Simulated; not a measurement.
**Geometry relaxation, with input and output: Cd**

System: Cd (P6₃/mmc, 2 atoms in the cell).
Method: DFT, PBE, plane waves, PAW, no spin polarisation.

The structure derives from an entry of the Crystallography Open Database. Figures and captions count atoms from 1; the log counts them from 0 in places.

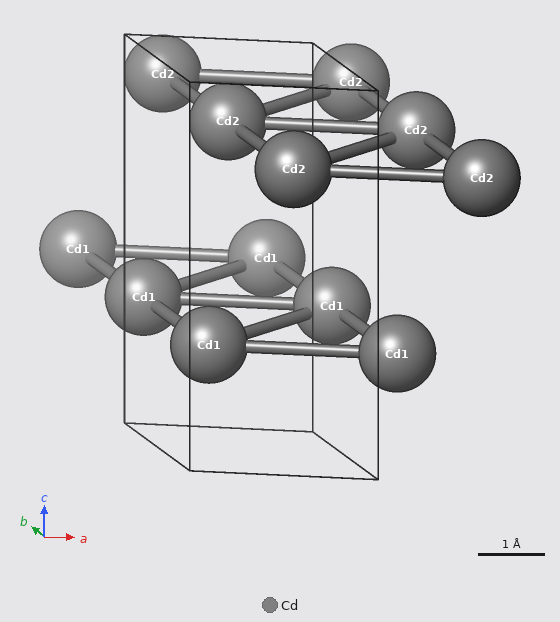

**Figure 1.** The structure as given in the input (ball-and-stick view of the cell of the calculation, repeated 2 × 3 × 1, seen slightly off an axis; atoms are numbered from 1 in the order of the input). Near neighbours in the crystal (not all of them lie inside the picture): Cd has 6 Cd at 2.91 Å.

The input
```yaml
crystal:
  lattice:
    - [2.9086201701, 0.0, 0.0]
    - [-1.454310085, 2.5189389573, 0.0]
    - [0.0, 0.0, 6.1398675384]
  atoms:
    - { symbol: Cd, position: [0.3333333333, 0.6666666667, 0.25] }
    - { symbol: Cd, position: [0.6666666667, 0.3333333333, 0.75] }
basis:
  ecutwfc: 420
kpoints:
  mp_grid: { grid: [6, 6, 4] }
hamiltonian:
  xc: pbe
scf:
  occupations: { method: fermi_dirac, width: 0.15 }
output:
  forces: true
  stress: true
  eigenvalues: true
  write_density: true
  write_potential: true
  elf: true
  volumetric_format: npy
relax:
  adjacent_minimum: "off"
  f_tol: 0.01
  max_steps: 30
  cell: { stress_tol: 0.1, fix: [volume] }
```

Hardware: 1 thread of Arm Neoverse N1, 98 GiB of memory available, shared host.

Launched with:
```bash
dft run input.yaml --threads 1 --pin off --max-ram 2560MiB --backend cpu --events-out ev --progress --plain --runs-dir out
```

Output
```
Engine: dft, aarch64-unknown-linux-gnu
Pseudopotentials: kind: paw
Pseudopotential: Cd, paw, valence charge 20, recommended cutoff 420 eV (normal), Cd.paw
Functional definition: PBE
  parameter kappa = 0.804
  parameter beta = 0.06672455060314922
  exchange = pbe_x(kappa = kappa, mu = beta*pi^2/3)
  correlation = pbe_c(beta = beta)
Crystal: 2 atoms, lattice volume = 44.985 Å³
Basis set: ecut = 420 eV, 873 PW (Γ), exchange–correlation on 40×40×90 points (8 copies of the dense FFT grid, shifted against one another)
Bands: 24, of which v1, the nominal top of the filled ones, is band 20 counted from 1 (19 counted from 0)
Symmetry: 24 space group operations
Space group: P63/mmc (ITA 194), of the structure as read, at distance tolerance 3.6e-5 Å
k-points: 21 of 144
Non-local potential: Cd, projectors of the file, l = 0: 3, l = 1: 2, l = 2: 2, l = 3: 1
PAW form: soft (Blöchl's): semilocal exchange-correlation on the pseudo side does not see the compensation charge
PAW one-centre angular grid: Cd, 590 points (default); XC on 64 Gauss nodes
Initial density: superposition of atomic densities (neutral atoms: chi_scale 0, normalization atom), corrected by the library's trained network
Initial wavefunctions: pseudopotential atomic-orbital guess
Functional: x = pbe(κ = 0.804, μ = 0.2195149727645171), c = pbe(β = 0.06672455060314922)
SCF iter   1: F=—  HF=-16508.918818 eV  |F-HF|=—  |Δ(HF+E_count)|=         —  Δρ=2.27e-3  dr2=3.69e-3  ethr=1.77e-3  ⟨swp⟩=5.2  Hψ=1908  notcnv=0
preconditioner: auto → none  [insulator: Δε(μ)=0.452 eV  Ē_g=13.209 eV  σ=0.150 eV  W_gap=0.64  n_scr=10 (ndim 8)  ℏωp=27.1 eV  f_vac=0.000  D(μ)=0.46/eV (n_scr^D=2)  ε∞_Penn≈5.2]
SCF iter   2: F=—  HF=-16508.918301 eV  |F-HF|=—  |Δ(HF+E_count)|=   5.17e-4  Δρ=7.52e-4  dr2=3.92e-4  ethr=9.22e-6  ⟨swp⟩=2.6  Hψ=906  notcnv=0
SCF iter   3: F=—  HF=-16508.918217 eV  |F-HF|=—  |Δ(HF+E_count)|=   8.39e-5  Δρ=2.27e-4  dr2=1.70e-5  ethr=9.81e-7  ⟨swp⟩=2.7  Hψ=804  notcnv=0
SCF iter   4: F=—  HF=-16508.918213 eV  |F-HF|=—  |Δ(HF+E_count)|=   3.54e-6  Δρ=6.92e-5  dr2=7.87e-7  ethr=4.24e-8  ⟨swp⟩=2.8  Hψ=1067  notcnv=0
iter 5 did not close the SCF: its close was put off for the readings that it lacked (scf_convergence_deferred on its scf_iter line)
SCF iter   5: F=-16508.918214 eV  HF=-16508.918214 eV  |F-HF|=1.12e-8  |Δ(HF+E_count)|=   6.27e-7  Δρ=7.50e-6  dr2=9.33e-9  ethr=1.97e-9  ⟨swp⟩=2.3  Hψ=757  notcnv=0
SCF iter   6: F=-16508.918214 eV  HF=-16508.918214 eV  |F-HF|=2.04e-10  |Δ(HF+E_count)|=   1.25e-8  Δρ=7.47e-7  dr2=7.89e-11  ethr=2.33e-11  ⟨swp⟩=4.7  Hψ=2634  notcnv=0
SCF 1 converged in 6 iterations: F = -16508.918214 eV  dr2 = 7.89e-11
  greatest PAW one-centre occupation: 1.000 electrons in one spin orbital (limit 2), on the Cd atom at site 1 (counted from 0), in its partial waves of l = 0
relax step   1: F+E_penalty+E_count = -16508.91821386 eV  Δ(F+E_penalty+E_count) = +0.000e0 eV  max|allowed force component| = 1.064e-16 eV/Å  Δτ_max = 0.0000 Å  P = +2.865 GPa  Ω = 44.985 Å³  fix = [volume]  reactions: volume +2.865 GPa  (6 SCF iters, accepted)
Basis set: ecut = 420 eV, 861 PW (Γ), exchange–correlation on 40×40×90 points (8 copies of the dense FFT grid, shifted against one another)
Initial density: handed on by an earlier stage of this run
Initial wavefunctions: those handed on with the density
iter 1 solved again at ethr=3.80e-7 eV; its pass at ethr=3.10e-3 eV (dr2=1.52e-4 eV) is discarded
SCF iter   1: F=—  HF=-16508.919995 eV  |F-HF|=—  |Δ(HF+E_count)|=         —  Δρ=4.92e-4  dr2=1.33e-4  ethr=3.80e-7  ⟨swp⟩=2.0  Hψ=2802  notcnv=0
preconditioner: auto → none  [insulator: Δε(μ)=0.390 eV  Ē_g=13.186 eV  σ=0.150 eV  W_gap=0.57  n_scr=10 (ndim 8)  ℏωp=27.1 eV  f_vac=0.000  D(μ)=0.55/eV (n_scr^D=2)  ε∞_Penn≈5.2]
SCF iter   2: F=—  HF=-16508.919965 eV  |F-HF|=—  |Δ(HF+E_count)|=   2.95e-5  Δρ=1.82e-4  dr2=1.56e-5  ethr=3.32e-7  ⟨swp⟩=2.3  Hψ=763  notcnv=0
SCF iter   3: F=—  HF=-16508.919964 eV  |F-HF|=—  |Δ(HF+E_count)|=   1.15e-6  Δρ=8.88e-5  dr2=2.82e-6  ethr=3.91e-8  ⟨swp⟩=2.0  Hψ=751  notcnv=0
SCF iter   4: F=-16508.919964 eV  HF=-16508.919964 eV  |F-HF|=2.98e-8  |Δ(HF+E_count)|=   5.18e-7  Δρ=1.82e-5  dr2=6.31e-8  ethr=5.00e-10  ⟨swp⟩=5.9  Hψ=3052  notcnv=0
SCF 2 converged in 4 iterations: F = -16508.919964 eV  dr2 = 6.31e-8
relax step   2: F+E_penalty+E_count = -16508.91996358 eV  Δ(F+E_penalty+E_count) = -1.750e-3 eV  max|allowed force component| = 1.217e-16 eV/Å  Δτ_max = 0.0000 Å  P = +2.529 GPa  Ω = 44.985 Å³  energy of the carried Pulay correction = -4.290e-6 eV  fix = [volume]  reactions: volume +2.529 GPa  (4 SCF iters, dr2 threshold 2.00e-7 eV, accepted)
Initial wavefunctions: pseudopotential atomic-orbital guess (no wavefunctions were taken with the density)
iter 1 solved again at ethr=1.37e-9 eV; its pass at ethr=3.10e-3 eV (dr2=5.48e-7 eV) is discarded
SCF iter   1: F=—  HF=-16508.919966 eV  |F-HF|=—  |Δ(HF+E_count)|=         —  Δρ=2.79e-5  dr2=1.15e-7  ethr=1.37e-9  ⟨swp⟩=3.7  Hψ=3324  notcnv=0
preconditioner: auto → none  [insulator: Δε(μ)=0.387 eV  Ē_g=13.183 eV  σ=0.150 eV  W_gap=0.57  n_scr=10 (ndim 8)  ℏωp=27.1 eV  f_vac=0.000  D(μ)=0.55/eV (n_scr^D=2)  ε∞_Penn≈5.2]
SCF iter   2: F=—  HF=-16508.919967 eV  |F-HF|=—  |Δ(HF+E_count)|=   9.84e-7  Δρ=1.28e-5  dr2=2.46e-8  ethr=2.87e-10  ⟨swp⟩=1.9  Hψ=577  notcnv=0
SCF iter   3: F=—  HF=-16508.919967 eV  |F-HF|=—  |Δ(HF+E_count)|=   2.81e-8  Δρ=1.47e-6  dr2=6.42e-10  ethr=6.14e-11  ⟨swp⟩=2.6  Hψ=847  notcnv=0
SCF iter   4: F=—  HF=-16508.919967 eV  |F-HF|=—  |Δ(HF+E_count)|=  1.46e-10  Δρ=7.65e-7  dr2=1.81e-10  ethr=1.00e-12  ⟨swp⟩=5.9  Hψ=2272  notcnv=0
SCF iter   5: F=-16508.919967 eV  HF=-16508.919967 eV  |F-HF|=1.82e-11  |Δ(HF+E_count)|=  1.09e-11  Δρ=2.86e-7  dr2=2.46e-11  ethr=1.00e-12  ⟨swp⟩=5.0  Hψ=2078  notcnv=0
SCF 3 converged in 5 iterations: F = -16508.919967 eV  dr2 = 2.46e-11
relax step   3: F+E_penalty+E_count = -16508.91996742 eV  Δ(F+E_penalty+E_count) = -3.845e-6 eV  max|allowed force component| = 1.217e-16 eV/Å  Δτ_max = 0.0000 Å  P = +2.529 GPa  Ω = 44.985 Å³  fix = [volume]  reactions: volume +2.529 GPa  stress off target by 6.72e-2 GPa on what of the cell is left free  SCF on the basis re-selected at this cell (its energy is not comparable with the rows above)  (5 SCF iters)
```

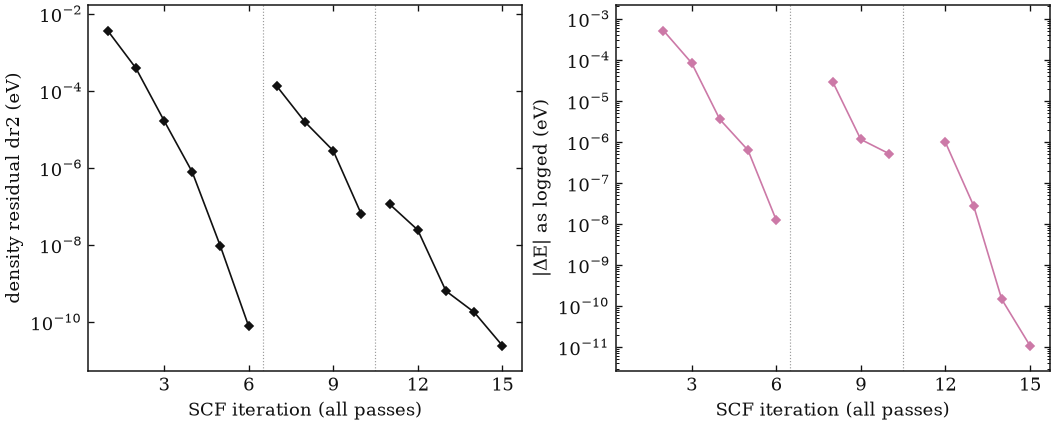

**Figure 2.** Convergence of the self-consistent field: density residual dr2 and size of the energy change against the SCF iteration. The dotted lines part the SCF passes of the relaxation: geometry steps, rejected trials and re-solves on a re-selected basis. The passes take 6, 4 and 5 iterations.

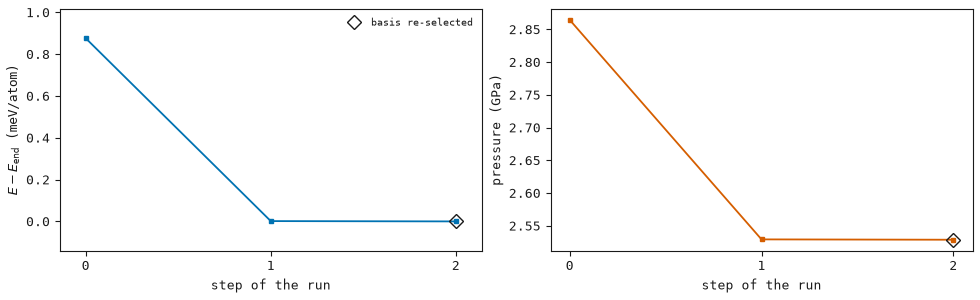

**Figure 3.** Progress of the relaxation, step by step (the first geometry is step 0 here and step 1 in the log).

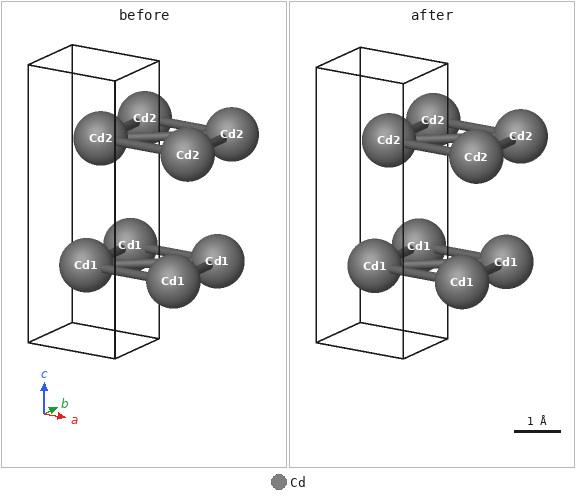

**Figure 4.** Before (left) and after (right) the relaxation, at one scale (ball-and-stick view of the cell of the calculation, repeated 2 × 2 × 1, seen slightly off an axis). Over 1 geometry step the energy falls by 0.9 meV per atom. All forces vanish by symmetry, so only the cell relaxes. The pressure goes from 2.86 to 2.53 GPa. The atoms keep their places relative to the cell (all moves are under 0.005 Å). The drawn cell changes at constant volume: a = b 2.909 → 2.922 Å (+0.5 %), c 6.140 → 6.082 Å (−0.9 %). Among the contacts that change: Cd1–Cd1 2.909 → 2.922 Å. The space group stays P6_3/mmc (No. 194). A last SCF at the same geometry on a re-selected plane-wave basis shifts the energy by next to nothing (0.0 meV per atom). (Atoms are counted from 1 in the order of the input.)

```
basis re-selected at this cell: Δ(F+E_penalty+E_count) = -3.845e-6 eV, ΔP = -0.001 GPa vs the last step (what re-selecting the basis moved, of the pressure what is left beyond the Pulay correction that the steps carried, after the strain that the cell walked since its last selection, with what the two solves' SCF thresholds leave and, on support functions, any second-order correction that the steps lacked; it is no measure of the basis error at this ecutwfc). This SCF's stress stands 6.72e-2 GPa from its target on what of the cell is left free (relax.cell.stress_tol is 1.00e-1 GPa) and its largest allowed force component is 1.22e-16 eV/Å (relax.f_tol is 1.00e-2 eV/Å): within both
SCF converged after 5 iterations
Free energy (F): -16508.919967 eV
Harris-Foulkes:  -16508.919967 eV  (|F-HF|=1.82e-11)
Internal energy: -16508.878504 eV  (E = F + TS)
E sigma→0 (E₀):  -16508.899236 eV
Entropy (-TS):   -0.041464 eV (-20.732 meV/atom)
Fermi energy:    14.032774 eV
--- Per-component energies (eV) ---
  E_band       = -818.868851
  E_kinetic    = 1009.782163
  E_local      = -6095.492719  (includes V_loc(G=0)·N_el)
  E_nonlocal   = 63.804697
  E_hartree    = 2861.806328
  E_xc         = -354.556243
  E_vxc        = -444.763214  (∫ρ·V_xc dr)
  E_paw        = -8163.660200  (= ΣΔE_a)
  E_vpaw       = -1075.811977  (= ΣTr[D̂ρ^β])
  E_aug_tail   = 0.000027  (compensation charges beyond the density's cutoff)
  E_ewald      = -5830.562558
  E_smearing   = -0.041464  (= −TS)
  E_closure    = 0.000000  (closes the sum)
  Σ components = -16508.919967   (vs F -16508.919967, Δ=0.00e0)
--- Forces (eV/Å), atoms counted from 1 ---
  atom   1  Cd    -0.00000000     0.00000000    -0.00000000
  atom   2  Cd    -0.00000000    -0.00000000     0.00000000
  max |Σ_I F_I| component: 1.85e-17 eV/Å
--- Stress (GPa, compression-positive) ---
        2.562346       0.000000       0.000000
        0.000000       2.562346       0.000000
        0.000000       0.000000       2.461584
  P = ⅓ Tr σ = 2.5288 GPa (25.288 kbar)
--- Band table (eV; the first three rows and the last of 21) ---
  k-point 0: bands = ["-89.1598", "-89.1594", "-50.2025", "-50.1934", "-50.1797", "-50.1797", "-50.1789", "-50.1789", "4.0210", "4.1566", "4.6729", "4.6729", "4.6998", "4.6998", "5.3472", "5.3472", "5.4239", "5.4800", "5.4800", "9.9199", "10.8306", "21.7552", "26.1782", "28.2633"]
  k-point 1: bands = ["-89.1597", "-89.1594", "-50.2012", "-50.1947", "-50.1796", "-50.1796", "-50.1791", "-50.1791", "4.0406", "4.1366", "4.6749", "4.6749", "4.6940", "4.6940", "5.3687", "5.3687", "5.4624", "5.4624", "5.7395", "8.2084", "13.0642", "19.4669", "28.2663", "28.6980"]
  k-point 2: bands = ["-89.1596", "-89.1596", "-50.1979", "-50.1979", "-50.1793", "-50.1793", "-50.1793", "-50.1793", "4.0884", "4.0884", "4.6826", "4.6826", "4.6826", "4.6826", "5.4175", "5.4175", "5.4175", "5.4175", "6.6780", "6.6780", "16.1319", "16.1319", "28.5052", "28.5052"]
  k-point 20: bands = ["-89.1534", "-89.1534", "-50.2265", "-50.2265", "-50.2264", "-50.2264", "-50.1898", "-50.1898", "4.6529", "4.6529", "4.7379", "4.7379", "4.8814", "4.8814", "4.9558", "4.9558", "5.3955", "5.3955", "15.4315", "15.4315", "15.8293", "15.8293", "16.0066", "16.0066"]
--- Relaxed structure (2 steps of the walk, 2 accepted, 1 SCFs on fresh bases) ---
  F+E_penalty+E_count = -16508.91996742 eV   max|allowed force component| = 1.217e-16 eV/Å   (the final SCF, on the basis selected at the relaxed cell)
  cell:  # Å, volume = 44.9846 Å³
    - [2.922413881310636, -2.90044559577177e-11, -5.250310929143877e-35]
    - [-1.4612069406301995, 2.530884661601795, -1.5562455105817937e-34]
    - [-1.108299185050133e-34, -4.433196740200532e-34, 6.082044319567187]
  atoms:
    - { symbol: Cd, position: [0.3333333333333333, 0.6666666666666666, 0.25] }
    - { symbol: Cd, position: [0.6666666666666666, 0.33333333333333326, 0.7499999999999999] }
```

Trajectory as extended XYZ (Å, eV, eV/Å), 3 frames, from step=1 to step=3
```
2
Lattice="2.9086 0.0000 0.0000 -1.4543 2.5189 0.0000 0.0000 0.0000 6.1399" Properties=species:S:1:pos:R:3:forces:R:3 step=1 energy=-16508.91821 pressure_GPa=2.86
Cd    0.0000    1.6793    1.5350    0.0000   0.0000   0.0000
Cd    1.4543    0.8396    4.6049    0.0000   0.0000   0.0000
2
Lattice="2.9224 0.0000 0.0000 -1.4612 2.5309 0.0000 0.0000 0.0000 6.0820" Properties=species:S:1:pos:R:3:forces:R:3 step=2 energy=-16508.91996 pressure_GPa=2.53
Cd    0.0000    1.6873    1.5205    0.0000   0.0000   0.0000
Cd    1.4612    0.8436    4.5615    0.0000   0.0000   0.0000
2
Lattice="2.9224 0.0000 0.0000 -1.4612 2.5309 0.0000 0.0000 0.0000 6.0820" Properties=species:S:1:pos:R:3:forces:R:3 step=3 energy=-16508.91997 pressure_GPa=2.53
Cd    0.0000    1.6873    1.5205    0.0000   0.0000   0.0000
Cd    1.4612    0.8436    4.5615    0.0000   0.0000   0.0000
```

Key numbers

```tsv
quantity	value
outcome	converged
space group (tolerance 0.01 Å)	P6₃/mmc (194)
electrons treated	40
free energy	−16508.9200 eV
Fermi energy	14.033 eV
gap on the k-point mesh	none (metallic)
pressure	2.53 GPa
final volume	44.98 Å³
largest force (length of the vector) at the end	under 0.001 eV/Å
final cell	a = 2.922 Å, b = 2.922 Å, c = 6.082 Å, α = 90.00°, β = 90.00°, γ = 120.00°
wall time	7.6 s
peak memory	0.29 GiB
```

Remarks

Settings chosen away from the usual ones: volume x 0.94, shape and atoms relaxed. These settings are looser than, or depart from, a standard set-up, so the numbers are not reference values for this system. Results for this metal are sensitive to the k-point mesh.
